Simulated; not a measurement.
# GaAs+ (quartet): wave-function methods side by side, cc-pVDZ, part 2 of 2

Gaussian basis; cc-pVDZ, core rule «outside noble gas», up to 28 orbitals frozen. Earlier steps stand in the parts before.

### Step 9. CCSDTQ on ROHF

Input file in.yaml:

```yaml
crystal:
  periodic: [false, false, false]
  atoms:
    - {symbol: Ga, position_ang: [0.000000, 0.000000, 0.000000]}
    - {symbol: As, position_ang: [0.000000, 0.000000, 2.327300]}
basis:
  gaussian: {orbitals: cc-pVDZ}
total_charge: 1
magnetization: {spin_polarized: false, initial_magnetization: 3}
correlation: {method: ccsdtq, electrons: outside_noble_gas}
```

The run is started by

```console
$ dft run in.yaml --threads 2 --pin off --events-out ev --progress --plain --max-ram 24576MiB --backend cuda --devices 0, --max-vram 18GiB
```

What it wrote:

```text
Functional definition: HF
  name "HF"
  cite "Fock, Z. Phys. 61, 126 (1930) doi:10.1007/BF01340294"
  parent pbe
  exchange = exact_x
  correlation = 0
1052 factors; integrals over basis functions are off by at most 9.7e-8 eV
mean field evaluation 1: about -113120.8255 eV, gradient 7.6e0 eV
mean field evaluation 2: about -113120.8673 eV, gradient 7.6e0 eV
mean field evaluation 4: about -113121.2815 eV, gradient 9.4e-1 eV
mean field evaluation 8: about -113121.2902 eV, gradient 8.5e-4 eV
mean field evaluation 16: about -113121.2797 eV, gradient 1.1e0 eV
mean field evaluation 32: about -113110.3701 eV, gradient 1.4e1 eV
mean field evaluation 64: about -113111.5379 eV, gradient 9.7e-1 eV
mean field evaluation 96: about -113117.5105 eV, gradient 1.3e0 eV
mean field evaluation 128: about -113117.5563 eV, gradient 6.7e-4 eV
mean field evaluation 160: about -113116.5833 eV, gradient 2.9e-4 eV
mean field -113121.29017301 eV, -4157.1307374938 hartree, gradient 2.2e-6 eV, S^2 3.750000; 4 other end points of the search recorded, 0 dependent functions left out
determinant -113121.29017301 eV, -4157.1307374938 hartree, with singles and doubles -113124.54467264 eV, -4157.2503381491 hartree
determinant -113117.04929741 eV, -4156.9748881900 hartree, with singles and doubles -113119.90785582 eV, -4157.0799382740 hartree
28 core orbitals not correlated: weight in the atoms' cores, before any rotation towards them, 0.997 or more for the frozen orbitals, at most 0.003 for the correlated occupied ones
reference -113121.29017301 eV, -4157.1307374938 hartree; 5, 2 occupied and 21, 24 virtual orbitals, 1052 factors
second order -2.51618608 eV of doubles, -0.09250248 eV of singles
cycle   1  -3.07057172 eV  change   -4.6e-1 eV  update   7.0e-2
cycle   2  -3.32968909 eV  change   -2.6e-1 eV  update   3.3e-2
cycle   3  -3.36898274 eV  change   -3.9e-2 eV  update   1.6e-2
cycle   4  -3.37373384 eV  change   -4.8e-3 eV  update   7.0e-3
cycle   5  -3.37775553 eV  change   -4.0e-3 eV  update   3.1e-3
cycle   6  -3.37691631 eV  change    8.4e-4 eV  update   1.5e-3
cycle   7  -3.37648738 eV  change    4.3e-4 eV  update   7.0e-4
cycle   8  -3.37670882 eV  change   -2.2e-4 eV  update   3.9e-4
cycle   9  -3.37674461 eV  change   -3.6e-5 eV  update   2.0e-4
cycle  10  -3.37662731 eV  change    1.2e-4 eV  update   1.1e-4
cycle  11  -3.37664050 eV  change   -1.3e-5 eV  update   8.0e-5
cycle  12  -3.37664750 eV  change   -7.0e-6 eV  update   2.0e-5
cycle  13  -3.37665294 eV  change   -5.4e-6 eV  update   9.7e-6
cycle  14  -3.37665343 eV  change   -5.0e-7 eV  update   2.6e-6
cycle  15  -3.37665272 eV  change    7.1e-7 eV  update   1.5e-6
cycle  16  -3.37665227 eV  change    4.5e-7 eV  update   5.5e-7
Total energy: -113124.66682529 eV, -4157.2548271760 hartree
```

Run time: 31 s. Hardware: 1 × H100 (card shared with other runs) with 2 threads of AMD EPYC 7R13, shared host; peak host memory 0.87 GiB.

From the report: correlation -3.3767 eV; T1 0.025; largest double amplitude 0.08.

### Step 10. CCSDTQ on UHF

in.yaml: that of step 9 with these lines changed.

```diff
@@ -8,3 +8,3 @@
 total_charge: 1
-magnetization: {spin_polarized: false, initial_magnetization: 3}
+magnetization: {spin_polarized: true, initial_magnetization: 3}
 correlation: {method: ccsdtq, electrons: outside_noble_gas}
```

Same command.

What it wrote:

```text
Functional definition: HF
  name "HF"
  cite "Fock, Z. Phys. 61, 126 (1930) doi:10.1007/BF01340294"
  parent pbe
  exchange = exact_x
  correlation = 0
1052 factors; integrals over basis functions are off by at most 9.7e-8 eV
mean field evaluation 1: about -113120.6925 eV, gradient 8.1e0 eV
mean field evaluation 2: about -113120.7342 eV, gradient 8.1e0 eV
mean field evaluation 4: about -113121.4519 eV, gradient 1.1e0 eV
mean field evaluation 8: about -113121.4861 eV, gradient 4.0e-3 eV
mean field evaluation 16: about -113121.4040 eV, gradient 1.1e0 eV
mean field evaluation 32: about -113116.1104 eV, gradient 2.3e-6 eV
mean field evaluation 64: about -113108.1839 eV, gradient 1.5e1 eV
mean field evaluation 96: about -113116.7033 eV, gradient 2.6e-2 eV
mean field evaluation 128: about -113117.6690 eV, gradient 1.4e-1 eV
mean field evaluation 160: about -113117.9914 eV, gradient 2.9e-3 eV
mean field -113121.48607206 eV, -4157.1379366510 hartree, gradient 2.2e-6 eV, S^2 3.780471; 5 other end points of the search recorded, 0 dependent functions left out
determinant -113121.48607206 eV, -4157.1379366510 hartree, with singles and doubles -113124.56612914 eV, -4157.2511266608 hartree
determinant -113117.99144193 eV, -4157.0095113626 hartree, with singles and doubles -113120.96387518 eV, -4157.1187462696 hartree
determinant -113116.11038000 eV, -4156.9403836117 hartree, with singles and doubles -113118.37832010 eV, -4157.0237288731 hartree
28 core orbitals not correlated: weight in the atoms' cores, before any rotation towards them, 0.997 or more for the frozen orbitals, at most 0.003 for the correlated occupied ones
reference -113121.48607206 eV, -4157.1379366510 hartree; 5, 2 occupied and 21, 24 virtual orbitals, 1052 factors
second order -2.39072021 eV of doubles, -0.00000000 eV of singles
cycle   1  -2.85800185 eV  change   -4.7e-1 eV  update   7.3e-2
cycle   2  -3.14235644 eV  change   -2.8e-1 eV  update   3.7e-2
cycle   3  -3.18922528 eV  change   -4.7e-2 eV  update   1.8e-2
cycle   4  -3.19568376 eV  change   -6.5e-3 eV  update   8.0e-3
cycle   5  -3.19828911 eV  change   -2.6e-3 eV  update   3.0e-3
cycle   6  -3.19778260 eV  change    5.1e-4 eV  update   1.6e-3
cycle   7  -3.19744524 eV  change    3.4e-4 eV  update   6.7e-4
cycle   8  -3.19769982 eV  change   -2.5e-4 eV  update   3.6e-4
cycle   9  -3.19774115 eV  change   -4.1e-5 eV  update   1.5e-4
cycle  10  -3.19766341 eV  change    7.8e-5 eV  update   1.2e-4
cycle  11  -3.19767071 eV  change   -7.3e-6 eV  update   8.1e-5
cycle  12  -3.19767831 eV  change   -7.6e-6 eV  update   2.1e-5
cycle  13  -3.19768375 eV  change   -5.4e-6 eV  update   1.1e-5
cycle  14  -3.19768541 eV  change   -1.7e-6 eV  update   4.4e-6
cycle  15  -3.19768439 eV  change    1.0e-6 eV  update   2.5e-6
cycle  16  -3.19768374 eV  change    6.6e-7 eV  update   1.1e-6
cycle  17  -3.19768360 eV  change    1.4e-7 eV  update   4.4e-7
Total energy: -113124.68375566 eV, -4157.2554493559 hartree
```

Run time: 31 s. Hardware: 1 × H100 (card shared with other runs) with 2 threads of AMD EPYC 7R13, shared host; peak host memory 0.86 GiB.

From the report: ⟨S²⟩ of the determinant 3.780 (pure quartet: 3.75); correlation -3.1977 eV; T1 0.025; largest double amplitude 0.08.

### Step 11. CASSCF and MRCISD+Q, 7 electrons in 8 orbitals

Input file in.yaml:

```yaml
crystal:
  periodic: [false, false, false]
  atoms:
    - {symbol: Ga, position_ang: [0.000000, 0.000000, 0.000000]}
    - {symbol: As, position_ang: [0.000000, 0.000000, 2.327300]}
basis:
  gaussian: {orbitals: cc-pVDZ}
total_charge: 1
magnetization: {spin_polarized: false, initial_magnetization: 3}
correlation: {method: fic_mrcisd_q, electrons: outside_noble_gas, active_space: {window: {electrons: 7, orbitals: 8}, shells: [{species: As, l: s, shell: 4}, {species: As, l: p, shell: 4}, {species: Ga, l: s, shell: 4}, {species: Ga, l: p, shell: 4}]}}
```

The run is started by

```console
$ dft run in.yaml --threads 1 --pin off --events-out ev --progress --plain --max-ram 4096MiB --backend cpu
```

What it wrote:

```text
Functional definition: HF
  name "HF"
  cite "Fock, Z. Phys. 61, 126 (1930) doi:10.1007/BF01340294"
  parent pbe
  exchange = exact_x
  correlation = 0
1052 factors; integrals over basis functions are off by at most 9.7e-8 eV
mean field evaluation 1: about -113120.8255 eV, gradient 7.6e0 eV
mean field evaluation 2: about -113120.8673 eV, gradient 7.6e0 eV
mean field evaluation 4: about -113121.2818 eV, gradient 9.4e-1 eV
mean field evaluation 8: about -113121.2902 eV, gradient 8.5e-4 eV
mean field evaluation 16: about -113114.6132 eV, gradient 7.1e0 eV
mean field evaluation 32: about -113121.2902 eV, gradient 2.5e-4 eV
mean field -113121.29017301 eV, -4157.1307374938 hartree, gradient 2.2e-6 eV, S^2 3.750000; 4 other end points of the search recorded, 0 dependent functions left out
reference -113121.29017301 eV, -4157.1307374938 hartree; 33, 30 occupied and 21, 24 virtual orbitals, 1052 factors
state -113122.54601423 eV, -4157.1768888074 hartree
contracted CI cycle   1: correlation 0.00000000 eV, 0.0000000000 hartree, residual 9.04e0 eV
contracted CI cycle   2: correlation -1.93972827 eV, -0.0712836992 hartree, residual 1.78e0 eV
contracted CI cycle   3: correlation -2.00434481 eV, -0.0736583132 hartree, residual 3.66e-1 eV
contracted CI cycle   4: correlation -2.00762790 eV, -0.0737789644 hartree, residual 9.95e-2 eV
contracted CI cycle   5: correlation -2.00785552 eV, -0.0737873294 hartree, residual 2.54e-2 eV
contracted CI cycle   6: correlation -2.00787079 eV, -0.0737878904 hartree, residual 6.20e-3 eV
contracted CI cycle   7: correlation -2.00787165 eV, -0.0737879220 hartree, residual 1.49e-3 eV
contracted CI cycle   8: correlation -2.00787170 eV, -0.0737879239 hartree, residual 3.27e-4 eV
state -113122.54601423 eV, -4157.1768888074 hartree; corrected -113124.66325553 eV, -4157.2546959901 hartree
Total energy: -113124.66325553 eV, -4157.2546959901 hartree
Checks for a lower state left out: starts, orbital_swaps
```

Run time: 15 s. Hardware: 1 thread of AMD EPYC 7R13, shared host; peak memory 0.28 GiB.

From the report: 400 determinants; active occupations 1.98, 1.94, 1.01, 1.00, 0.99, 0.03, 0.03, 0.02.

### Step 12. CASSCF and NEVPT2, 7 electrons in 8 orbitals

Input file in.yaml:

```yaml
crystal:
  periodic: [false, false, false]
  atoms:
    - {symbol: Ga, position_ang: [0.000000, 0.000000, 0.000000]}
    - {symbol: As, position_ang: [0.000000, 0.000000, 2.327300]}
basis:
  gaussian: {orbitals: cc-pVDZ}
total_charge: 1
magnetization: {spin_polarized: false, initial_magnetization: 3}
correlation: {method: sc_nevpt2, electrons: outside_noble_gas, active_space: {window: {electrons: 7, orbitals: 8}, shells: [{species: As, l: s, shell: 4}, {species: As, l: p, shell: 4}, {species: Ga, l: s, shell: 4}, {species: Ga, l: p, shell: 4}]}}
```

The command is unchanged.

What it wrote:

```text
Functional definition: HF
  name "HF"
  cite "Fock, Z. Phys. 61, 126 (1930) doi:10.1007/BF01340294"
  parent pbe
  exchange = exact_x
  correlation = 0
1052 factors; integrals over basis functions are off by at most 9.7e-8 eV
mean field evaluation 1: about -113120.8255 eV, gradient 7.6e0 eV
mean field evaluation 2: about -113120.8673 eV, gradient 7.6e0 eV
mean field evaluation 4: about -113121.2818 eV, gradient 9.4e-1 eV
mean field evaluation 8: about -113121.2902 eV, gradient 8.5e-4 eV
mean field evaluation 16: about -113114.6132 eV, gradient 7.1e0 eV
mean field evaluation 32: about -113121.2902 eV, gradient 2.5e-4 eV
mean field -113121.29017301 eV, -4157.1307374938 hartree, gradient 2.2e-6 eV, S^2 3.750000; 4 other end points of the search recorded, 0 dependent functions left out
reference -113121.29017301 eV, -4157.1307374938 hartree; 33, 30 occupied and 21, 24 virtual orbitals, 1052 factors
state -113122.54601423 eV, -4157.1768888074 hartree
state -113122.54601423 eV, -4157.1768888074 hartree; corrected -113124.17448139 eV, -4157.2367338716 hartree
Total energy: -113124.17448139 eV, -4157.2367338716 hartree
Checks for a lower state left out: starts, orbital_swaps
```

Wall time 13 s (1 thread of AMD EPYC 7R13, shared host); peak memory 0.28 GiB.

From the report: 400 determinants; active occupations 1.98, 1.94, 1.01, 1.00, 0.99, 0.03, 0.03, 0.02.

### Step 13. Full CI

Input file in.yaml:

```yaml
crystal:
  periodic: [false, false, false]
  atoms:
    - {symbol: Ga, position_ang: [0.000000, 0.000000, 0.000000]}
    - {symbol: As, position_ang: [0.000000, 0.000000, 2.327300]}
basis:
  gaussian: {orbitals: cc-pVDZ}
total_charge: 1
magnetization: {spin_polarized: false, initial_magnetization: 3}
correlation: {method: fci, electrons: outside_noble_gas}
```

The run is started by

```console
$ dft run in.yaml --threads 2 --pin off --events-out ev --progress --plain --max-ram 24576MiB --backend cuda --devices 0, --max-vram 18GiB
```

What it wrote:

```text
Functional definition: HF
  name "HF"
  cite "Fock, Z. Phys. 61, 126 (1930) doi:10.1007/BF01340294"
  parent pbe
  exchange = exact_x
  correlation = 0
1052 factors; integrals over basis functions are off by at most 9.7e-8 eV
mean field evaluation 1: about -113120.8255 eV, gradient 7.6e0 eV
mean field evaluation 2: about -113120.8673 eV, gradient 7.6e0 eV
mean field evaluation 4: about -113121.2815 eV, gradient 9.4e-1 eV
mean field evaluation 8: about -113121.2902 eV, gradient 8.5e-4 eV
mean field evaluation 16: about -113114.6132 eV, gradient 7.1e0 eV
mean field evaluation 32: about -113121.2902 eV, gradient 2.5e-4 eV
mean field -113121.29017301 eV, -4157.1307374938 hartree, gradient 2.2e-6 eV, S^2 3.750000; 4 other end points of the search recorded, 0 dependent functions left out
mean field evaluation 64: about -113121.4861 eV, gradient 2.2e-4 eV
28 core orbitals not correlated: weight in the atoms' cores, before any rotation towards them, 0.998 or more for the frozen orbitals, at most 0.001 for the correlated occupied ones
reference -113121.29017301 eV, -4157.1307374938 hartree; 5, 2 occupied and 21, 24 virtual orbitals, 1052 factors
state -113124.66551976 eV, -4157.2547791990 hartree
Total energy: -113124.66551976 eV, -4157.2547791990 hartree
```

Run time: 32 s. Hardware: 1 × H100 (card shared with other runs) with 2 threads of AMD EPYC 7R13, shared host; peak host memory 0.95 GiB.

From the report: 5,352,180 determinants, symmetry A2.

### Step 14. How many determinants matter

Natural occupations of the FCI state about the gap (report; correlated orbitals 1 to 10): 1.955, 1.905, 0.992, 0.986, 0.986, 0.036, 0.036, 0.032, 0.010, 0.010. The count of effectively unpaired electrons, Σ n²(2 − n)², is 3.06; a single determinant of this spin has 3.

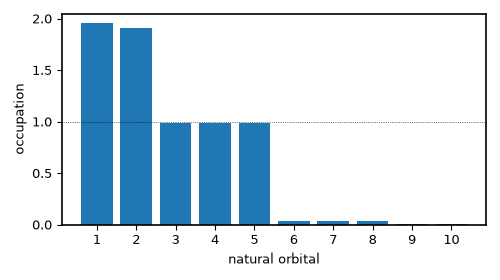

Natural occupations of the FCI state.

### Step 15. The ladder

The yardstick is full CI for this spin, exact in this basis with these frozen cores. Rows without a time are mean-field rows or come out of runs for another level: lower rungs of the coupled-cluster runs, CASSCF and MRCISD of the multireference runs, or the Hartree-Fock search. The times of RCCSD(T), UCCSD(T) include forces.

Differences are taken before rounding.

```csv
method,energy from the lowest ROHF (kJ/mol),from FCI (kJ/mol),time
ROHF,0.0,+325.7,
UHF,-18.9,+306.8,
RMP2,-251.7,+74.0,
UMP2,-249.6,+76.1,
RCCSD,-314.0,+11.7,
UCCSD,-316.1,+9.6,
RCCSD(T),-323.1,+2.6,7.5 s
UCCSD(T),-324.7,+1.0,7.5 s
BCCD(T),-323.0,+2.7,6 s
RCCSDT,-325.2,+0.5,
UCCSDT,-326.9,-1.2,
RCCSDT(Q),-325.7,0.0,9.5 s
UCCSDT(Q),-327.4,-1.7,10 s
RCCSDTQ,-325.8,-0.1,31 s (GPU)
UCCSDTQ,-327.4,-1.8,31 s (GPU)
CASSCF valence,-121.2,+204.5,
NEVPT2 valence,-278.3,+47.4,13 s
MRCISD valence,-314.9,+10.8,
MRCISD+Q valence,-325.5,+0.2,15 s
FCI,-325.7,0,32 s (GPU)
```

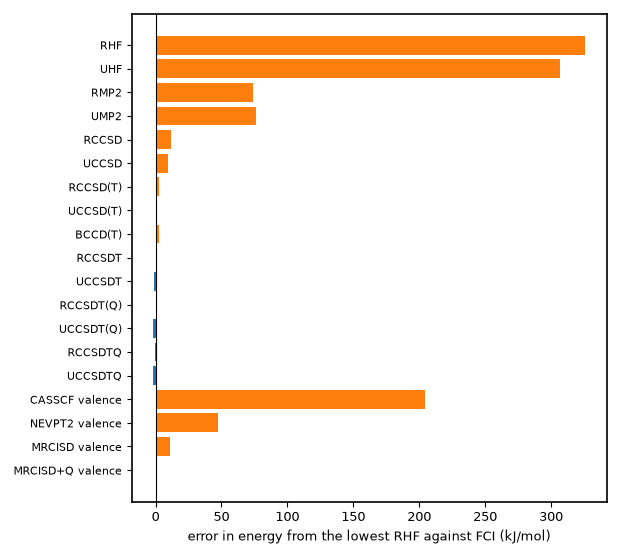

Error of each method against FCI.

Some runs used a GPU and others CPU threads alone; cost is compared among the CPU runs only.

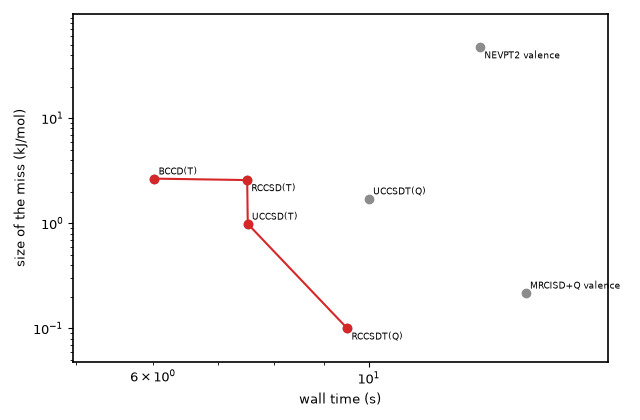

Miss against cost. Red marks the levels that no quicker level drawn beats. Misses under 0.1 kJ/mol are drawn at that value. Times are from a shared host.

Not comparable, so not listed: CISD as a restricted active space (open shells left free, so some higher excitations enter) (they don't share determinant, frozen orbitals or solution with the rows shown, or repeat one).

### Step 16. Summary of results

The summary covers parts 1 to 2.

| quantity | value |
| --- | --- |
| FCI from the ROHF energy | -3.3754 eV |
| RMP2 from FCI | +74.0 kJ/mol |
| UMP2 from FCI | +76.1 kJ/mol |
| RCCSD from FCI | +11.7 kJ/mol |
| RCCSD(T) from FCI | +2.6 kJ/mol |
| UCCSD(T) from FCI | +1.0 kJ/mol |
| RCCSDT(Q) from FCI | 0.0 kJ/mol |
| UCCSDT(Q) from FCI | -1.7 kJ/mol |
| NEVPT2 valence from FCI | +47.4 kJ/mol |
| MRCISD+Q valence from FCI | +0.2 kJ/mol |
| levels within 1 kcal/mol (43 meV) | RCCSD(T), UCCSD(T), BCCD(T), RCCSDT, UCCSDT, RCCSDT(Q), UCCSDT(Q), RCCSDTQ, UCCSDTQ, MRCISD+Q valence |
| T1 diagnostic | 0.025 |
| effectively unpaired electrons | 3.06 |

**Reading.** RCCSD(T) misses by +2.6 kJ/mol, 0.8 % of the correlation energy. UCCSDT, UCCSDT(Q), UCCSDTQ fall below full CI: unrestricted runs freeze a spin-polarised core, another one than full CI's, and coupled cluster isn't variational. One determinant dominates. Of the multireference levels listed MRCISD+Q valence comes nearest in total energy (+0.2 kJ/mol), which doesn't show that its space is the better one. These misses are within one basis, not against nature; the frozen cores of restricted and unrestricted runs differ, which can shift their rows.

Levels on UHF freeze UHF's core orbitals, full CI those of ROHF, so the U rows can settle a little off it for that reason alone.

For cost: RCCSDT(Q) gets within 0.0 kJ/mol in 9.5 s; the quickest level in the cost chart, BCCD(T), takes 6 s and misses by 2.7 kJ/mol.
